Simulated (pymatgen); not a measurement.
# Powder pattern of CeH₃

CeH₃ is cubic, space group Fm3̄m (No. 225). This is a computed pattern, not a measured one: kinematic neutron intensities for neutrons of 2.0775 Å from 0° to 150°, with the atoms at rest, nuclear scattering alone. Lines under 0.5 % of the strongest are left out.

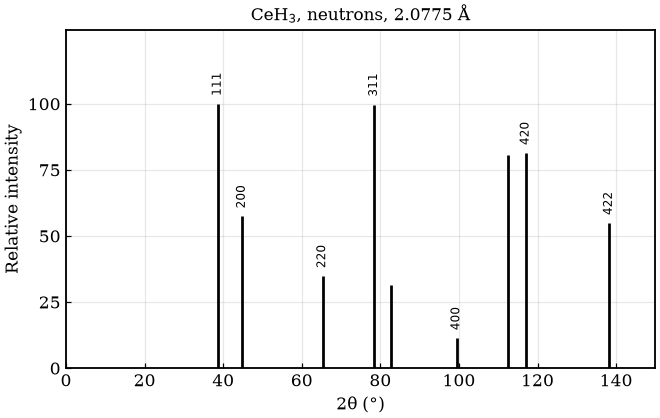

**What d belongs to the highest line, at 2θ = 38.58°?** d = λ / (2 sin θ) = 2.0775 / (2 × sin 19.290°) = 3.144 Å; the planes are (111).

**Where would the line at 112.48° stand with neutrons of 1.8 Å?** The spacing stays at 1.249 Å, so sin θ = 1.8 / (2 × 1.249) = 0.7206 and 2θ = 92.2°.

**The line at 112.48° is (331). How long is the edge of the cubic cell?** a = d√19 = 1.249 × 4.359 = 5.44 Å.

**How many lines reach a fifth of the strongest?** Eight: at 38.6°, 44.8°, 65.3°, 78.5°, 82.7°, 112.5°, 117.1° and 138.3°.

Run time: 1.4 s on 1 thread of Intel Xeon 6975P-C (Granite Rapids), shared host (pymatgen, neutron powder pattern, CeH3).
